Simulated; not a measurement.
# Lattice dynamics of LuN (Fm-3m), part 2 of 2

The cell of LuN (Fm-3m) is at rest. What are its phonons? After the zone centre comes a 4×4×4 q mesh on a 16×16×16 k mesh.

DFT PBEsol, scalar-relativistic, plane waves, PAW; PAW set soft_1.

So far. Step 2 (Zone-centre response): Before it was imposed, the acoustic sum rule was missed by 6.9e-5 eV/Å². Small misses are needed for a sound result but don't prove that mesh and cutoff are converged. The lowest optical mode is real, 235 cm⁻¹.

## 3. Response at finite wavevector

Stability and thermal properties need the whole zone. Linear response on a 4×4×4 q mesh gives force constants as far as a supercell of that size would.

input.yaml

```yaml
crystal:
  lattice:
    - [0.0, 2.3508731303, 2.3508731303]
    - [2.3508731303, 0.0, 2.3508731303]
    - [2.3508731303, 2.3508731303, 0.0]
  atoms:
    - { symbol: Lu, position: [0.0, 0.0, 0.0] }
    - { symbol: "N", position: [0.5, 0.5, 0.5] }
kpoints:
  mp_grid: { grid: [16, 16, 16] }
hamiltonian:
  xc: pbesol
  pseudopotentials: { kind: paw, paw: { folder: soft_1 }, xc_functional: pbe }
scf:
  occupations: { method: methfessel_paxton, width: 0.2 }
output:
  eigenvalues: true
phonons:
  method: dfpt
  qmesh: [4, 4, 4]
  temperatures: { t_max: 1000, t_step: 50 }
  qpath:
    path:
      - [[0.0, 0.0, 0.0], [0.5, 0.0, 0.5], [0.625, 0.25, 0.625]]
      - [[0.375, 0.375, 0.75], [0.0, 0.0, 0.0], [0.5, 0.5, 0.5], [0.5, 0.25, 0.75], [0.5, 0.0, 0.5]]
    npoints: 10
```

Run with:

```bash
$ dft run input.yaml --threads 4 --pin off --max-ram 10240MiB --backend cpu --events-out ev --progress --plain --runs-dir out
```

Numbers of over 12 decimals in the logs are rounded to 6 here.

Output:

```text
[...]
Crystal: 2 atoms, lattice volume = 25.985 Å³
Basis set: ecut = 420 eV, 531 PW (Γ), exchange–correlation on 48×48×48 points (8 copies of the dense FFT grid, shifted against one another)
Bands: 19, of which v1, the nominal top of the filled ones, is band 15 counted from 1 (14 counted from 0)
Symmetry: 48 space group operations
k-points: 145 of 4096
[...]
SCF iter   1: F=—  HF=-14994.532428 eV  |F-HF|=—  |Δ(HF+E_count)|=         —  Δρ=5.03e-2  dr2=4.87e-1  ethr=3.10e-3  ⟨swp⟩=5.3  Hψ=15748  notcnv=0
[...]
SCF iter  12: F=-14994.444245 eV  HF=-14994.444245 eV  |F-HF|=0.00e0  |Δ(HF+E_count)|=  7.28e-12  S|Δr|=    0.00e0  Δρ=1.14e-7  dr2=3.22e-12  ethr=1.00e-12  ⟨swp⟩=9.9  Hψ=21307  notcnv=0
SCF 1 converged in 12 iterations: F = -14994.444245 eV  dr2 = 3.22e-12
[...]
iter 1 solved again at ethr=1.86e-8 eV; its pass at ethr=3.10e-3 eV (dr2=5.57e-6 eV) is discarded
SCF iter   1: F=—  HF=-14994.444245 eV  |F-HF|=—  |Δ(HF+E_count)|=         —  Δρ=2.12e-7  dr2=1.25e-11  ethr=1.86e-8  ⟨swp⟩=6.1  Hψ=30650  notcnv=0
eigensolver tolerance schedule: the retry pair's looser diagonalisation over-reported the residual by 445441.06 of it (diagonalisation noise at an unbounded share of the residual, at the tolerance the schedule requests for it); recorded, not acted on — ethr = c·dr2/N_el stays at c = 1.0e-1
[...]
SCF iter   2: F=—  HF=-14994.444245 eV  |F-HF|=—  |Δ(HF+E_count)|=   1.31e-7  S|Δr|=    0.00e0  Δρ=1.58e-7  dr2=6.52e-12  ethr=1.00e-12  ⟨swp⟩=7.1  Hψ=22771  notcnv=0
SCF iter   3: F=-14994.444245 eV  HF=-14994.444245 eV  |F-HF|=3.64e-12  |Δ(HF+E_count)|=    0.00e0  S|Δr|=    0.00e0  Δρ=8.29e-8  dr2=1.77e-12  ethr=1.00e-12  ⟨swp⟩=3.3  Hψ=8867  notcnv=0
SCF 2 converged in 3 iterations: F = -14994.444245 eV  dr2 = 1.77e-12
phonons: the bands overlap, so this run is a metal and interpolates without the dipole-dipole term. If the crystal is really an insulator or semiconductor, its LO-TO splitting is missing
NSCF: frozen V_eff on 145 k-points
WARN: eigensolver did not converge in 10 slots of this pass, the one above among them; of largest residual over every band (k=113): 1 band(s) unlocked (lowest unlocked band 18, counted from 0; max residual 3.72e-3 eV among the unlocked bands, 3.72e-3 eV over every band); of lowest unlocked band (k=49): band 18
[...]
DFPT response loops at q = (0, 0, 0) (fractional): preconditioner auto → Kerker (q_TF=auto, 2.794 Å⁻¹) (partly filled bands, converged f_vac=0.000); β = 1.00, the filter's whole step (`scf.mixing.beta` (0.50) is not read by the response loops under this deck's `scf.mixing.preconditioner`; to damp them name `kerker` or `kerker_dos`, under which they read `scf.mixing.beta`, and type it under 1.00, their step now; both keys bind the ground state too); Broyden in place of MSR1
[...]
SCF converged after 12 iterations
[...]
Free energy (F): -14994.444245 eV
[...]
Internal energy: -14994.444596 eV  (E = F + TS)
E sigma→0 (E₀):  -14994.444333 eV
Entropy (-TS):   0.000351 eV (0.176 meV/atom)
Fermi energy:    17.218139 eV
[...]
--- Band table (eV; the first three rows and the last of 145) ---
  k-point 0: bands = [... 11 lower, 14.1376, 17.3167, 17.3167, 17.3167, 20.3995, 20.3995, 20.3995, 20.8842]
  k-point 1: bands = [... 11 lower, 14.1377, 16.9779, 17.1404, 17.1404, 20.4484, 20.5226, 20.5226, 21.1912]
  k-point 2: bands = [... 11 lower, 14.1383, 16.2345, 16.7072, 16.7072, 20.5289, 20.8608, 20.8608, 21.9459]
  k-point 144: bands = [... 11 lower, 14.1267, 14.8179, 14.9609, 14.9609, 21.4807, 21.4807, 25.6939, 26.2944]
--- Phonons (Γ-DFPT): 2 representative perturbations + reference (Σ response iterations 6) ---
  ASR residual: 6.519e-5 → 0.000e0 eV/Å²; symmetrization residual: 1.680e-6 eV/Å²
  ASR residual per site (eV/Å²): 1.74e-5 6.52e-5
  Γ frequencies (cm⁻¹): 0.00 0.00 0.00 235.29 235.29 235.29
--- Phonons (arbitrary-q DFPT): 8 irreducible q on the 4×4×4 mesh ---
  q = [0.0000, 0.0000, 0.0000] (star 1, of the zone-centre solve; hermiticity 1.27e-6, symmetrization 5.24e-12): 0.00 0.00 0.00 235.29 235.29 235.29
  q = [0.0000, 0.0000, 0.2500] (star 8, 2 solved perturbations on 2176 of 4096 k-point pairs; hermiticity 7.82e-8, symmetrization 9.24e-13): 82.17 82.17 156.95 363.69 363.69 562.08
[...]
q = [0.0000, 0.2500, 0.2500] (star 6, 4 solved perturbations in 3616 linear systems a pass and spin channel, the states on 1160 of 4096 k-point pairs; hermiticity 1.39e-7, symmetrization 2.39e-13): 96.90 96.90 149.90 320.77 320.77 545.28
[...]
sum rule: each row above includes the acoustic sum rule's correction from the zone centre's row sums; it moved no ω² by more than (1.13 cm⁻¹)²
  mesh force constants: q→R imaginary residual 9.27e-19; ASR residual 6.519e-5 → 0.000e0 eV/Å²; symmetrization residual 5.329e-15 eV/Å²
  interpolated dispersion: 62 rows × 6 modes
  density of states and harmonic sums: on the 24×24×24 q-mesh, interpolated from the force constants of a 4×4×4 supercell (no non-analytic term)
  largest difference from the sums on the solved wave vectors: F 1.03e-2 eV, S 1.43e-5 and C_V 4.02e-6 eV/K
  zero-point energy: 0.108180 eV/cell   skipped modes (ω ≤ 0): 3   left out of the sums: 3.62e-5 of the cell's modes: C_V's classical limit lies that fraction below 3 k_B per atom; for a crystal, a wire or a layer, F and S can be off by more, and a phonons.interpolated_qmesh denser along its periods is the remedy for the sampling
```

Elapsed: 7.1 min, on 4 threads of Arm Neoverse V2, shared host; peak memory 5.2 GiB.

Numbers from this step:

```yaml
sum_rule_residual_before_enforcement: 6.52e-5 eV/Å²
lowest_frequency_on_the_path: 0 cm⁻¹
highest_frequency_on_the_path_or_at_a_solved_wavevector: 600.8 cm⁻¹
mean_frequency: 290.9 cm⁻¹
debye_temperature_second_moment: 620 K
logarithmic_mean_frequency: 241 cm⁻¹
lowest_mode_on_the_q_mesh_acoustic_modes_at_gamma_apart: 82.17 cm⁻¹
zero_point_energy_per_atom: 54.09 meV
heat_capacity_at_300_k: 20.65 J/(mol atoms K)
vibrational_entropy_at_300_k: 23.72 J/(mol atoms K)
```

Frequencies (cm⁻¹) solved at each irreducible wavevector; negative means imaginary. Frequencies by wavevector, by row:

| q in reciprocal lattice units | star | mode 1 | mode 2 | mode 3 | mode 4 | mode 5 | mode 6 |
| --- | --- | --- | --- | --- | --- | --- | --- |
| 0 0 0 | 1 | 0 | 0 | 0 | 235.3 | 235.3 | 235.3 |
| 0 0 0.25 | 8 | 82.2 | 82.2 | 156.9 | 363.7 | 363.7 | 562.1 |
| 0 0 -0.5 | 4 | 107 | 107 | 225.5 | 429.3 | 429.3 | 586.3 |
| 0 0.25 0.25 | 6 | 96.9 | 96.9 | 149.9 | 320.8 | 320.8 | 545.3 |
| 0 0.25 -0.5 | 24 | 119.5 | 137.9 | 191 | 393.2 | 443 | 526.3 |
| 0 0.25 -0.25 | 12 | 105.9 | 133.5 | 190.1 | 408.4 | 430.9 | 558.7 |
| 0 -0.5 -0.5 | 3 | 126.2 | 126.2 | 179.7 | 322.6 | 322.6 | 484.6 |
| 0.25 -0.5 -0.25 | 6 | 155.8 | 159.1 | 159.1 | 443.8 | 443.8 | 483.9 |

Interpolated from a 4×4×4 q mesh. Phonon branches along the path, in cm⁻¹:

| point | branch 1 | branch 2 | branch 3 | branch 4 | branch 5 | branch 6 |
| --- | --- | --- | --- | --- | --- | --- |
| Γ | 0 | 0 | 0 | 235 | 235 | 235 |
| X | 126 | 126 | 180 | 323 | 323 | 485 |
| U | 127 | 167 | 170 | 400 | 458 | 484 |
| jump to K | 127 | 167 | 170 | 400 | 458 | 484 |
| Γ | 0 | 0 | 0 | 235 | 235 | 235 |
| L | 107 | 107 | 226 | 429 | 429 | 586 |
| W | 156 | 159 | 159 | 444 | 444 | 484 |
| X | 126 | 126 | 180 | 323 | 323 | 485 |

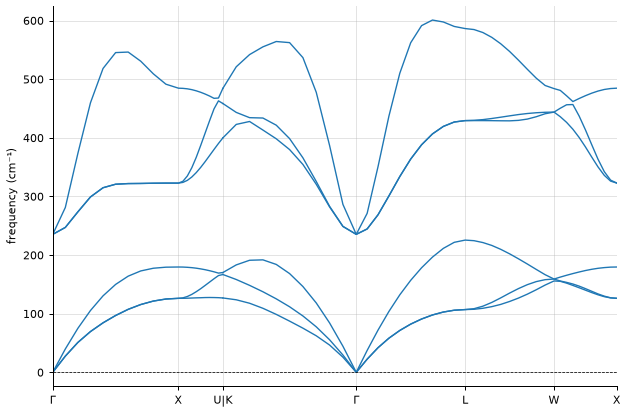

Phonon branches along the path.

The phonon density of states has structure finer than the step of the table below, so its rows give means over 25 cm⁻¹, whole bins alone (the curve runs from 2.5 to 602 cm⁻¹). Peaks (cm⁻¹: height): 127.5: 0.0428, 177.5: 0.0348, 427.5: 0.0337, 547.5: 0.0129.

Tetrahedra on a 24×24×24 mesh, mean over bins of 5 cm-1. Interpolated from a 4×4×4 q mesh. Phonon density of states against wavenumber; means over each step:

| wavenumber (cm⁻¹) | phonon density of states (1/cm⁻¹/cell) |
| --- | --- |
| 25 | 2.7e-4 |
| 50 | 0.00164 |
| 75 | 0.00631 |
| 100 | 0.0224 |
| 125 | 0.0369 |
| 150 | 0.0177 |
| 175 | 0.0198 |
| 200 | 0.0131 |
| 225 | 0.00187 |
| 250 | 3.0e-4 |
| 275 | 7.5e-4 |
| 300 | 0.00147 |
| 325 | 0.00518 |
| 350 | 0.00851 |
| 375 | 0.0110 |
| 400 | 0.0153 |
| 425 | 0.0270 |
| 450 | 0.0116 |
| 475 | 0.00378 |
| 500 | 0.00608 |
| 525 | 0.00799 |
| 550 | 0.0119 |
| 575 | 0.00780 |

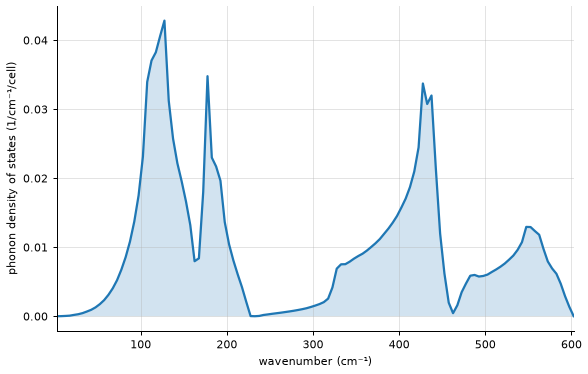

Phonon density of states against wavenumber.

The partial phonon density of states has structure finer than the step of the table below, so its rows give means over 50 cm⁻¹, whole bins alone (the curve runs from -10 to 628 cm⁻¹). Peaks (cm⁻¹: height): Lu 122.4: 0.0400, 178.5: 0.0264; N 431.2: 0.0318, 551.5: 0.0127.

Phonopy on the run's constants, 21x21x21 mesh, Gaussian sigma 4.6 cm-1. Interpolated from a 4×4×4 q mesh. Table of partial phonon density of states by wavenumber; means over each step; values in 1/cm⁻¹/cell:

| wavenumber (cm⁻¹) | Lu | N |
| --- | --- | --- |
| 50 | 0.00203 | 6.9e-5 |
| 100 | 0.0228 | 1.4e-4 |
| 150 | 0.0210 | 1.1e-4 |
| 200 | 0.0135 | 9.4e-5 |
| 250 | 1.3e-4 | 3.0e-4 |
| 300 | 5.0e-5 | 0.00184 |
| 350 | 6.7e-5 | 0.00842 |
| 400 | 5.2e-5 | 0.0161 |
| 450 | 3.5e-5 | 0.0142 |
| 500 | 4.1e-5 | 0.00608 |
| 550 | 1.3e-4 | 0.0102 |
| 600 | 3.5e-5 | 0.00230 |

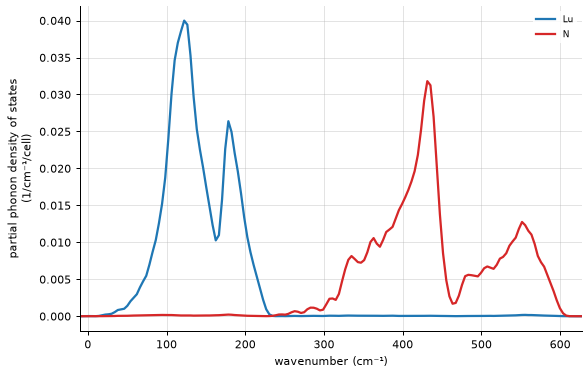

Partial phonon density of states, plotted against wavenumber.

Second derivatives of the energy by pair, one row for each kind of neighbour of each atom listed. Each entry sums the pair over the periodic images of the supercell that the q mesh stands for, and in a polar crystal it holds the long-range dipole part too. Force constants by pair, by row:

| atom | neighbour | distance (Å) | third of the trace (eV/Å²) | along the pair's line (eV/Å²) |
| --- | --- | --- | --- | --- |
| Lu1 | itself | 0 | 14.1 | – |
| Lu1 | N | 2.351 | -1.022 | -0.4545 |
| Lu1 | Lu | 3.325 | -0.6009 | -3.268 |
| Lu1 | N | 4.072 | -0.0677 | 0.2923 |
| Lu1 | Lu | 4.702 | -0.3675 | -1.239 |
| Lu1 | N | 5.257 | 0.1222 | 0.4927 |
| Lu1 | Lu | 5.758 | -0.0137 | -0.1476 |
| Lu1 | Lu | 6.649 | -0.0745 | -0.3612 |
| Lu1 | N | 7.053 | 0.0275 | 0.0914 |
| N2 | itself | 0 | 10.34 | – |
| N2 | Lu | 2.351 | -1.022 | -0.4545 |
| N2 | N | 3.325 | -0.2132 | -1.329 |
| N2 | Lu | 4.072 | -0.0677 | 0.2923 |
| N2 | N | 4.702 | -0.4754 | -1.306 |
| N2 | Lu | 5.257 | 0.1222 | 0.4927 |
| N2 | N | 5.758 | -0.0053 | -0.1092 |
| N2 | N | 6.649 | -0.1501 | -0.4812 |
| N2 | Lu | 7.053 | 0.0275 | 0.0914 |

Harmonic thermodynamic functions per atom, from the density of states. Interpolated from a 4×4×4 q mesh. Thermodynamic functions, by row:

| T (K) | F_vib (meV/atom) | S (J/mol-atom/K) | C_V (J/mol-atom/K) |
| --- | --- | --- | --- |
| 0 | 54.09 | 0 | 0 |
| 50 | 53.87 | 1.676 | 4.247 |
| 100 | 51.76 | 6.569 | 10.08 |
| 200 | 39.94 | 16 | 17.2 |
| 300 | 19.21 | 23.72 | 20.65 |
| 400 | -8.7 | 29.91 | 22.3 |
| 500 | -42.41 | 34.99 | 23.18 |
| 600 | -80.95 | 39.27 | 23.69 |
| 700 | -123.6 | 42.94 | 24.01 |
| 800 | -169.8 | 46.16 | 24.22 |
| 900 | -219.2 | 49.02 | 24.37 |
| 1000 | -271.3 | 51.6 | 24.47 |

Harmonic mean-square displacement, third of the trace. Interpolated from a 4×4×4 q mesh. Mean square displacements, by row:

| T (K) | Lu1 U_eq (Å²) | N2 U_eq (Å²) |
| --- | --- | --- |
| 0 | 7.50e-4 | 0.00286 |
| 100 | 0.00115 | 0.00296 |
| 300 | 0.00287 | 0.00411 |
| 600 | 0.00562 | 0.0069 |

Symmetry leaves 8 wavevectors to solve. The lowest mode among them, the acoustic zeros apart, lies at q = (0, 0, 0.25) and is real, 82.2 cm⁻¹.

## 4. Finite displacements in a supercell

Finite displacements in a 2×2×2 supercell give force constants from forces alone. They are exact at the wavevectors that the supercell holds, where they check the linear-response result.

Changes to input.yaml since step 3:

```diff
@@ -18,4 +18,4 @@
 phonons:
-  method: dfpt
-  qmesh: [4, 4, 4]
+  method: fd
+  supercell: [2, 2, 2]
   temperatures: { t_max: 1000, t_step: 50 }
```

Output:

```text
[...]
Crystal: 16 atoms, lattice volume = 207.878 Å³
Basis set: ecut = 420 eV, 4015 PW (Γ), exchange–correlation on 90×90×90 points (8 copies of the dense FFT grid, shifted against one another)
Bands: 136, of which v1, the nominal top of the filled ones, is band 120 counted from 1 (119 counted from 0)
Symmetry: 384 space group operations
k-points: 29 of 512
[...]
SCF iter   1: F=—  HF=-119955.553961 eV  |F-HF|=—  |Δ(HF+E_count)|=         —  Δρ=1.02e-7  dr2=1.51e-11  ethr=1.00e-12  ⟨swp⟩=3.3  Hψ=10656  notcnv=0  defer=15
[...]
SCF iter   2: F=-119955.553961 eV  HF=-119955.553961 eV  |F-HF|=5.82e-11  |Δ(HF+E_count)|=  4.37e-11  S|Δr|=    0.00e0  Δρ=5.86e-8  dr2=5.42e-12  ethr=1.00e-12  ⟨swp⟩=8.6  Hψ=22912  notcnv=0
SCF 1 converged in 2 iterations: F = -119955.553961 eV  dr2 = 5.42e-12
[...]
Crystal: 2 atoms, lattice volume = 25.985 Å³
Basis set: ecut = 420 eV, 531 PW (Γ), exchange–correlation on 48×48×48 points (8 copies of the dense FFT grid, shifted against one another)
Bands: 19, of which v1, the nominal top of the filled ones, is band 15 counted from 1 (14 counted from 0)
Symmetry: 48 space group operations
k-points: 145 of 4096
[...]
SCF iter   2: F=-14994.444245 eV  HF=-14994.444245 eV  |F-HF|=7.28e-12  |Δ(HF+E_count)|=   1.36e-6  S|Δr|=    0.00e0  Δρ=1.45e-7  dr2=5.80e-12  ethr=1.00e-12  ⟨swp⟩=10.2  Hψ=18334  notcnv=0
SCF 2 converged in 2 iterations: F = -14994.444245 eV  dr2 = 5.80e-12
[...]
Symmetry: 8 space group operations
k-points: 59 of 512 (time reversal used)
[...]
SCF iter  12: F=-119955.553918 eV  HF=-119955.553918 eV  |F-HF|=2.91e-11  |Δ(HF+E_count)|=    0.00e0  S|Δr|=    0.00e0  Δρ=3.32e-8  dr2=2.16e-12  ethr=1.00e-12  ⟨swp⟩=9.4  Hψ=65193  notcnv=0
SCF 3 converged in 12 iterations: F = -119955.553918 eV  dr2 = 2.16e-12
[...]
SCF iter  11: F=-119955.553932 eV  HF=-119955.553932 eV  |F-HF|=4.37e-11  |Δ(HF+E_count)|=  1.46e-11  S|Δr|=    0.00e0  Δρ=2.69e-8  dr2=1.69e-12  ethr=1.00e-12  ⟨swp⟩=8.7  Hψ=58639  notcnv=0
SCF 4 converged in 11 iterations: F = -119955.553932 eV  dr2 = 1.69e-12
[...]
SCF converged after 2 iterations
[...]
Free energy (F): -119955.553961 eV
[...]
Internal energy: -119955.556770 eV  (E = F + TS)
E sigma→0 (E₀):  -119955.554663 eV
Entropy (-TS):   0.002810 eV (0.176 meV/atom)
Fermi energy:    17.218140 eV
[...]
--- Band table (eV; the first three rows and the last of 29) ---
  k-point 0: bands = [... 116 lower, 16.6568, 16.9719, 16.9719, 16.9719, 17.3167, 17.3167, 17.3167, 20.3995, ... 12 higher]
  k-point 1: bands = [... 116 lower, 16.5581, 16.9779, 17.1404, 17.1404, 17.4464, 17.4464, 17.4464, 20.4484, ... 12 higher]
  k-point 2: bands = [... 116 lower, 16.2892, 16.2892, 16.7072, 16.7072, 18.1280, 18.1280, 18.1280, 20.5289, ... 12 higher]
  k-point 28: bands = [... 116 lower, 15.8612, 15.8612, 15.8612, 15.8612, 19.7937, 19.7937, 19.7937, 19.7937, ... 12 higher]
--- Phonons: 2 displaced members + reference (amplitude 0.0025 Å, Σ member SCF iterations 23) ---
  symmetry images taken by strict's conditions (phonons.symmetry_images: auto; settled by no image being taken that strict refuses)
  ASR residual: 3.988e-4 → 0.000e0 eV/Å²; symmetrization residual: 1.905e-4 eV/Å²
  largest component of a force at the reference: 1.7e-28 eV/Å
  ASR residual per site (eV/Å²): 3.99e-4 5.96e-5
  Γ frequencies (cm⁻¹): 0.00 0.00 0.00 235.30 235.30 235.30
[...]
```

Run time: 2.5 min. Hardware: 4 threads; peak memory 1.9 GiB.

This step gave:

```
atoms in the supercell                                  : 16
sum-rule residual before enforcement                    : 3.99e-4 eV/Å²
highest frequency on the path or at a solved wavevector : 586.3 cm⁻¹
```

Interpolated from a 2×2×2 supercell, rough between the solved points. The phonon branches at the labelled points (cm⁻¹):

| point | branch 1 | branch 2 | branch 3 | branch 4 | branch 5 | branch 6 |
| --- | --- | --- | --- | --- | --- | --- |
| Γ | 0 | 0 | 0 | 235 | 235 | 235 |
| X | 126 | 126 | 180 | 323 | 323 | 485 |
| U | 117 | 164 | 174 | 362 | 429 | 486 |
| jump to K | 117 | 164 | 174 | 362 | 429 | 486 |
| Γ | 0 | 0 | 0 | 235 | 235 | 235 |
| L | 107 | 107 | 226 | 429 | 429 | 586 |
| W | 136 | 163 | 163 | 377 | 455 | 455 |
| X | 126 | 126 | 180 | 323 | 323 | 485 |

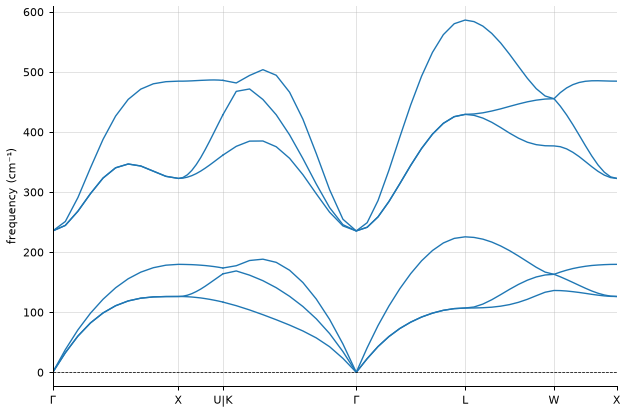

Phonon branches along the path.

The phonon density of states has structure finer than the step of the table below, so its rows give means over 25 cm⁻¹, whole bins alone (the curve runs from 2.5 to 588 cm⁻¹). Peaks (cm⁻¹: height): 122.5: 0.0409, 177.5: 0.0386, 382.5: 0.0267, 487.5: 0.0274.

Tetrahedra on a 24×24×24 mesh, mean over bins of 5 cm-1. Interpolated from a 2×2×2 supercell, rough between the solved points. Phonon density of states against wavenumber; means over each step:

| wavenumber (cm⁻¹) | phonon density of states (1/cm⁻¹/cell) |
| --- | --- |
| 25 | 2.4e-4 |
| 50 | 0.00145 |
| 75 | 0.00614 |
| 100 | 0.0246 |
| 125 | 0.0341 |
| 150 | 0.0179 |
| 175 | 0.0209 |
| 200 | 0.0124 |
| 225 | 0.00224 |
| 250 | 5.6e-4 |
| 275 | 0.00125 |
| 300 | 0.00209 |
| 325 | 0.00470 |
| 350 | 0.0134 |
| 375 | 0.0227 |
| 400 | 0.0162 |
| 425 | 0.0141 |
| 450 | 0.0107 |
| 475 | 0.0112 |
| 500 | 0.0130 |
| 525 | 0.00551 |
| 550 | 0.00320 |
| 575 | 0.00135 |

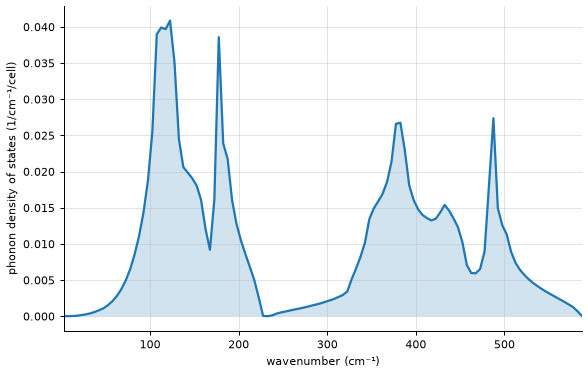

Phonon density of states, plotted against wavenumber.

At Γ the two methods differ by at most 0.0 cm⁻¹.

## 5. Outcome

```
space group (within 0.01 Å)                             : Fm-3m
volume per atom                                         : 13.0 Å³
electronic character                                    : no gap on this mesh
highest optical mode at the zone centre (no LO-TO term) : 235 cm⁻¹
lowest optical zone-centre mode                         : 235 cm⁻¹
lowest mode on the q mesh (acoustic modes at Γ apart)   : 82.2 cm⁻¹
highest frequency on the path or at a solved wavevector : 601 cm⁻¹
zero-point energy per atom                              : 54.1 meV
heat capacity at 300 K                                  : 20.7 J/(mol atoms K)
vibrational entropy at 300 K                            : 23.7 J/(mol atoms K)
Debye temperature (second moment)                       : 620 K
imaginary modes on the 4×4×4 q mesh                     : none
```

**Reading.** The structure is a minimum as far as tested: no mode is imaginary at the 8 irreducible wavevectors of the 4×4×4 mesh, and the softest away from the acoustic zeros lies at 82 cm⁻¹. The optical modes at Γ form one degenerate level at 235 cm⁻¹. The highest mode in this list at Γ, 235.3 cm⁻¹, is mostly motion of N (93 % of the kinetic energy). Finite displacements and linear response differ by 0.0 cm⁻¹ in the highest zone-centre mode. With no gap, or one that is small against the smearing, the frequencies hang on the k mesh and the smearing, most of all near Kohn anomalies. Spin-orbit coupling is left out, which can matter for the heavy elements here. The PAW files were made for PBE and serve the other functionals too. A phonon run warned that its eigensolver left some bands unconverged in a pass. These are harmonic frequencies at zero temperature: anharmonic shifts, linewidths and thermal expansion are left out.

[Logs are printed without paths, hosts, clocks, repeated set-up lines and the standing remarks that a program may print on its own settings, such as how far it seeks lower states.]

[Hosts, paths, dates, database ids (printed as entryN), source tags and the programs' standing remarks are cut or masked in the printed files.]
